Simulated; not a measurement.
# CH₅BO₂: one molecule under many settings

Aim: run CH₅BO₂ under a spread of inputs, and see what each costs and gives.

Method: the settings change from run to run; program: unnamed code, Gaussian basis.

### Step 1. The relaxed structure

The geometry comes from an earlier relaxation with PBE0-D4 in a triple-zeta def2 set; it is a stationary point, not always the lowest conformer.

9 atoms, charge 0, spin multiplicity 1.

Atoms are counted from 1 here; the program's logs count them from 0.

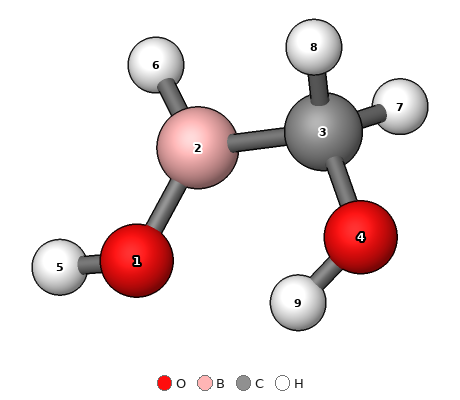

The geometry (oxygen red, boron pink, carbon grey, hydrogen white); atoms are numbered from 1 in the order of the file.

Geometry (Å):

```tsv
atom	x (Å)	y (Å)	z (Å)
O1	-0.90856	1.16836	-0.40861
B2	0.26961	0.50875	-0.53808
C3	0.46296	-0.76696	0.33963
O4	-0.61844	-1.10429	1.18399
H5	-0.99330	1.94710	-0.96241
H6	1.11432	0.90131	-1.29737
H7	0.69234	-1.61437	-0.32698
H8	1.37780	-0.63811	0.94094
H9	-1.30823	-0.44799	1.05180
```

### Step 2. BLYP/cc-pVTZ-DK

Options: atoms shaken by 0.15 Å, density fitting with def2-universal-jkfit, D4 dispersion, relativity set to scalar.

in.yaml

```yaml
crystal:
  periodic: [false, false, false]
  atoms:
    - {symbol: O, position_ang: [-1.189108, 1.131136, -0.354985]}
    - {symbol: B, position_ang: [0.124131, 0.433887, -0.660010]}
    - {symbol: C, position_ang: [0.398434, -0.807958, 0.630295]}
    - {symbol: O, position_ang: [-0.822085, -1.065311, 1.009708]}
    - {symbol: H, position_ang: [-1.047128, 1.846356, -1.016637]}
    - {symbol: H, position_ang: [1.050449, 0.855188, -1.526780]}
    - {symbol: H, position_ang: [0.863727, -1.237070, -0.308675]}
    - {symbol: H, position_ang: [1.511837, -0.425846, 0.763220]}
    - {symbol: H, position_ang: [-1.411941, -0.644338, 0.992095]}
basis:
  gaussian: {orbitals: cc-pVTZ-DK, fitting: {mean_field: def2-universal-jkfit}}
hamiltonian: {xc: {name: BLYP}, dispersion: d4, pseudopotentials: {relativity: scalar}}
output: {forces: true}
```

Started as:

```bash
$ dft run in.yaml --threads 2 --pin off --events-out ev --progress --plain --max-ram 4352MiB
```

Standard output (excerpt; [...] marks lines left out):

```text
Functional definition: BLYP
  name "BLYP"
  cite "Becke, Phys. Rev. A 38, 3098 (1988) doi:10.1103/PhysRevA.38.3098"
  cite "Lee, Yang & Parr, Phys. Rev. B 37, 785 (1988) doi:10.1103/PhysRevB.37.785"
[...]
394 factors; integrals over basis functions are off by at most 1.1e0 eV
[...]
mean field -5887.33975045 eV, -216.3557452467 hartree, gradient 1.9e-5 eV, S^2 0.000000; 0 other end points of the search recorded, 0 dependent functions left out
[...]
reference -5887.34005515 eV, -216.3557564444 hartree; 16, 16 occupied and 174, 174 virtual orbitals, 394 factors
Total energy: -5887.62487209 eV, -216.3662232739 hartree
Relativity: scalar
Atom 0 at    -1.189108     1.131136    -0.354985 Å, force     3.627830    -0.974946    -2.236909 eV/Å
Atom 1 at     0.124131     0.433887    -0.660010 Å, force    -0.434769     1.061153     2.698974 eV/Å
Atom 2 at     0.398434    -0.807958     0.630295 Å, force     4.290361     5.064024    -8.078633 eV/Å
Atom 3 at    -0.822085    -1.065311     1.009708 Å, force    22.002924   -20.950350     4.266534 eV/Å
Atom 4 at    -1.047128     1.846356    -1.016637 Å, force    -0.977236     0.128615     0.348962 eV/Å
Atom 5 at     1.050449     0.855188    -1.526780 Å, force    -1.742927    -0.559137     1.085279 eV/Å
Atom 6 at     0.863727    -1.237070    -0.308675 Å, force    -1.404609    -2.283976     0.162922 eV/Å
Atom 7 at     1.511837    -0.425846     0.763220 Å, force    -2.070054    -0.121407     2.945361 eV/Å
Atom 8 at    -1.411941    -0.644338     0.992095 Å, force   -23.291520    18.636024    -1.192490 eV/Å
Dipole moment:     0.049850     0.326587    -0.299809 e Å
```

It took 1.6 s on 2 threads of Arm Neoverse V2, shared host.

Largest force 30.680 eV/Å, dipole 2.14 D.

### Step 3. PBEsol/def2-SVPD

Options: atoms shaken by 0.15 Å, high accuracy.

in.yaml

```yaml
crystal:
  periodic: [false, false, false]
  atoms:
    - {symbol: O, position_ang: [-0.865806, 1.261173, -0.047141]}
    - {symbol: B, position_ang: [0.235815, 0.567743, -0.547705]}
    - {symbol: C, position_ang: [0.450359, -0.802679, 0.580338]}
    - {symbol: O, position_ang: [-0.372551, -1.081045, 1.197038]}
    - {symbol: H, position_ang: [-1.501409, 2.075894, -0.931826]}
    - {symbol: H, position_ang: [0.865150, 0.590801, -1.261897]}
    - {symbol: H, position_ang: [0.864777, -1.883185, -0.078881]}
    - {symbol: H, position_ang: [1.692757, -0.575050, 0.937611]}
    - {symbol: H, position_ang: [-1.267543, -0.112054, 0.980592]}
basis:
  gaussian: {orbitals: def2-SVPD}
hamiltonian: {xc: {name: PBEsol}}
accuracy: high
output: {forces: true}
```

The command is unchanged.

Standard output (excerpt; [...] marks lines left out):

```text
Functional definition: PBEsol
  name "PBEsol"
  cite "Perdew et al., Phys. Rev. Lett. 100, 136406 (2008) doi:10.1103/PhysRevLett.100.136406"
  cite "Perdew, Burke & Ernzerhof, Phys. Rev. Lett. 77, 3865 (1996) doi:10.1103/PhysRevLett.77.3865"
  parent pbesol
[...]
2590 factors; integrals over basis functions are off by at most 3.1e-9 eV
[...]
mean field -5847.92660824 eV, -214.9073389856 hartree, gradient 1.1e-8 eV, S^2 0.000000; 1 other end points of the search recorded, 0 dependent functions left out
[...]
reference -5847.92661322 eV, -214.9073391689 hartree; 16, 16 occupied and 110, 110 virtual orbitals, 2590 factors
Total energy: -5847.92661322 eV, -214.9073391689 hartree
Atom 0 at    -0.865806     1.261173    -0.047141 Å, force    -0.992243     1.607431    -4.153111 eV/Å
Atom 1 at     0.235815     0.567743    -0.547705 Å, force    -7.535573    -2.427114    11.045200 eV/Å
Atom 2 at     0.450359    -0.802679     0.580338 Å, force    24.536704     6.281326   -19.971300 eV/Å
Atom 3 at    -0.372551    -1.081045     1.197038 Å, force   -25.201635    -3.294688    17.228767 eV/Å
Atom 4 at    -1.501409     2.075894    -0.931826 Å, force     2.407635    -3.104618     3.569114 eV/Å
Atom 5 at     0.865150     0.590801    -1.261897 Å, force     7.341790     1.185975    -9.120708 eV/Å
Atom 6 at     0.864777    -1.883185    -0.078881 Å, force    -0.389447     2.029084     0.144194 eV/Å
Atom 7 at     1.692757    -0.575050     0.937611 Å, force    -1.964927     0.201264     0.209782 eV/Å
Atom 8 at    -1.267543    -0.112054     0.980592 Å, force     1.797696    -2.478660     1.048062 eV/Å
Dipole moment:    -0.450384     0.626459    -0.425999 e Å
```

It took 6.5 s on 2 threads of Arm Neoverse V2, shared host; peak memory 0.4 GiB.

Largest force 32.255 eV/Å, dipole 4.23 D.

### Step 4. PBEsol/x2c-TZVPPall

in.yaml

```yaml
crystal:
  periodic: [false, false, false]
  atoms:
    - {symbol: O, position_ang: [-0.908559, 1.168360, -0.408612]}
    - {symbol: B, position_ang: [0.269606, 0.508745, -0.538082]}
    - {symbol: C, position_ang: [0.462964, -0.766959, 0.339629]}
    - {symbol: O, position_ang: [-0.618440, -1.104292, 1.183991]}
    - {symbol: H, position_ang: [-0.993305, 1.947104, -0.962410]}
    - {symbol: H, position_ang: [1.114320, 0.901308, -1.297370]}
    - {symbol: H, position_ang: [0.692339, -1.614366, -0.326984]}
    - {symbol: H, position_ang: [1.377803, -0.638113, 0.940938]}
    - {symbol: H, position_ang: [-1.308229, -0.447987, 1.051801]}
basis:
  gaussian: {orbitals: x2c-TZVPPall}
hamiltonian: {xc: {name: PBEsol}}
output: {forces: true}
```

Same command.

Standard output (excerpt; [...] marks lines left out):

```text
Functional definition: PBEsol
  name "PBEsol"
  cite "Perdew et al., Phys. Rev. Lett. 100, 136406 (2008) doi:10.1103/PhysRevLett.100.136406"
  cite "Perdew, Burke & Ernzerhof, Phys. Rev. Lett. 77, 3865 (1996) doi:10.1103/PhysRevLett.77.3865"
  parent pbesol
[...]
947 factors; their error is unknown
[...]
mean field -5866.78182515 eV, -215.6002554266 hartree, gradient 1.9e-5 eV, S^2 0.000000; 0 other end points of the search recorded, 0 dependent functions left out
[...]
reference -5866.78186484 eV, -215.6002568853 hartree; 16, 16 occupied and 178, 178 virtual orbitals, 947 factors
Total energy: -5866.78186484 eV, -215.6002568853 hartree
Relativity: scalar
Atom 0 at    -0.908559     1.168360    -0.408612 Å, force    -0.213916    -0.370935     0.401272 eV/Å
Atom 1 at     0.269606     0.508745    -0.538082 Å, force     0.165615    -0.203474     0.067160 eV/Å
Atom 2 at     0.462964    -0.766959     0.339629 Å, force    -0.309173     0.308283    -0.070218 eV/Å
Atom 3 at    -0.618440    -1.104292     1.183991 Å, force     0.237813    -0.487849     0.246956 eV/Å
Atom 4 at    -0.993305     1.947104    -0.962410 Å, force    -0.040717     0.449947    -0.324459 eV/Å
Atom 5 at     1.114320     0.901308    -1.297370 Å, force     0.157156     0.083662    -0.149303 eV/Å
Atom 6 at     0.692339    -1.614366    -0.326984 Å, force     0.104056    -0.246026    -0.212788 eV/Å
Atom 7 at     1.377803    -0.638113     0.940938 Å, force     0.302512     0.036661     0.154052 eV/Å
Atom 8 at    -1.308229    -0.447987     1.051801 Å, force    -0.403346     0.429731    -0.112670 eV/Å
Dipole moment:     0.000131     0.471585    -0.363114 e Å
```

It took 2 s on 2 threads of Arm Neoverse V2, shared host.

Largest force 0.600 eV/Å, dipole 2.86 D.

### Step 5. RPA/6-31++G**

Options: atoms shaken by 0.08 Å, correlated electrons set to outside_noble_gas, the search for lower states set to light.

in.yaml

```yaml
crystal:
  periodic: [false, false, false]
  atoms:
    - {symbol: O, position_ang: [-0.953482, 1.111412, -0.357837]}
    - {symbol: B, position_ang: [0.349554, 0.476569, -0.541669]}
    - {symbol: C, position_ang: [0.496359, -0.769996, 0.318129]}
    - {symbol: O, position_ang: [-0.713620, -1.121101, 1.099439]}
    - {symbol: H, position_ang: [-1.156566, 1.885221, -0.964713]}
    - {symbol: H, position_ang: [1.071973, 1.023459, -1.297913]}
    - {symbol: H, position_ang: [0.669187, -1.591331, -0.309923]}
    - {symbol: H, position_ang: [1.319275, -0.558669, 1.103329]}
    - {symbol: H, position_ang: [-1.399686, -0.318783, 0.876231]}
basis:
  gaussian: {orbitals: "6-31++G**"}
hamiltonian: {xc: {name: PBE0}}
correlation: {method: rpa, electrons: outside_noble_gas}
scf: {lower_state_search: light}
```

The command is unchanged.

Standard output (excerpt; [...] marks lines left out):

```text
Functional definition: PBE0
  name "PBE0"
  cite "Adamo & Barone, J. Chem. Phys. 110, 6158 (1999) doi:10.1063/1.478522"
  cite "Perdew, Burke & Ernzerhof, Phys. Rev. Lett. 77, 3865 (1996) doi:10.1103/PhysRevLett.77.3865"
  parent pbe
[...]
954 factors; integrals over basis functions are off by at most 9.7e-4 eV
[...]
mean field -5882.78682940 eV, -216.1884284844 hartree, gradient 9.7e-7 eV, S^2 0.000000; 0 other end points of the search recorded, 0 dependent functions left out
4 core orbitals not correlated: weight in the atoms' cores, before any rotation towards them, 1.000 or more for the frozen orbitals, at most 0.000 for the correlated occupied ones
reference -5855.37653867 eV, -215.1811188795 hartree; 12, 12 occupied and 90, 90 virtual orbitals, 954 factors
Total energy: -5879.31477037 eV, -216.0608326684 hartree
```

Run time: 2 s. Hardware: 2 threads of Arm Neoverse V2, shared host.

### Step 6. SVWN5/def2-SVP

This run has high accuracy.

in.yaml

```yaml
crystal:
  periodic: [false, false, false]
  atoms:
    - {symbol: O, position_ang: [-0.908559, 1.168360, -0.408612]}
    - {symbol: B, position_ang: [0.269606, 0.508745, -0.538082]}
    - {symbol: C, position_ang: [0.462964, -0.766959, 0.339629]}
    - {symbol: O, position_ang: [-0.618440, -1.104292, 1.183991]}
    - {symbol: H, position_ang: [-0.993305, 1.947104, -0.962410]}
    - {symbol: H, position_ang: [1.114320, 0.901308, -1.297370]}
    - {symbol: H, position_ang: [0.692339, -1.614366, -0.326984]}
    - {symbol: H, position_ang: [1.377803, -0.638113, 0.940938]}
    - {symbol: H, position_ang: [-1.308229, -0.447987, 1.051801]}
basis:
  gaussian: {orbitals: def2-SVP}
hamiltonian: {xc: {name: SVWN5}}
accuracy: high
output: {forces: true}
```

Same command.

Standard output (excerpt; [...] marks lines left out):

```text
Functional definition: SVWN5
  name "SVWN5"
  cite "Dirac, Proc. Camb. Phil. Soc. 26, 376 (1930) doi:10.1017/S0305004100016108"
  cite "Slater, Phys. Rev. 81, 385 (1951) doi:10.1103/PhysRev.81.385"
  cite "Vosko, Wilk & Nusair, Can. J. Phys. 58, 1200 (1980) doi:10.1139/p80-159"
[...]
1927 factors; integrals over basis functions are off by at most 3.6e-9 eV
[...]
mean field -5837.95055674 eV, -214.5407258551 hartree, gradient 3.9e-8 eV, S^2 0.000000; 0 other end points of the search recorded, 0 dependent functions left out
[...]
reference -5837.95055986 eV, -214.5407259699 hartree; 16, 16 occupied and 65, 65 virtual orbitals, 1927 factors
Total energy: -5837.95055986 eV, -214.5407259699 hartree
Atom 0 at    -0.908559     1.168360    -0.408612 Å, force     0.243301    -0.863974     0.533560 eV/Å
Atom 1 at     0.269606     0.508745    -0.538082 Å, force    -0.438366    -0.202939     0.393466 eV/Å
Atom 2 at     0.462964    -0.766959     0.339629 Å, force    -1.366385     0.346868     0.471681 eV/Å
Atom 3 at    -0.618440    -1.104292     1.183991 Å, force     0.859418    -0.391591    -0.163302 eV/Å
Atom 4 at    -0.993305     1.947104    -0.962410 Å, force    -0.067166     0.631305    -0.449796 eV/Å
Atom 5 at     1.114320     0.901308    -1.297370 Å, force     0.378805     0.187399    -0.349082 eV/Å
Atom 6 at     0.692339    -1.614366    -0.326984 Å, force     0.258412    -0.424092    -0.464927 eV/Å
Atom 7 at     1.377803    -0.638113     0.940938 Å, force     0.632252     0.108405     0.226330 eV/Å
Atom 8 at    -1.308229    -0.447987     1.051801 Å, force    -0.500271     0.608619    -0.197930 eV/Å
Dipole moment:    -0.038690     0.511513    -0.372857 e Å
```

It took 2 s on 2 threads of Arm Neoverse V2, shared host.

Largest force 1.487 eV/Å, dipole 3.05 D.

[end of part 1 of 2]
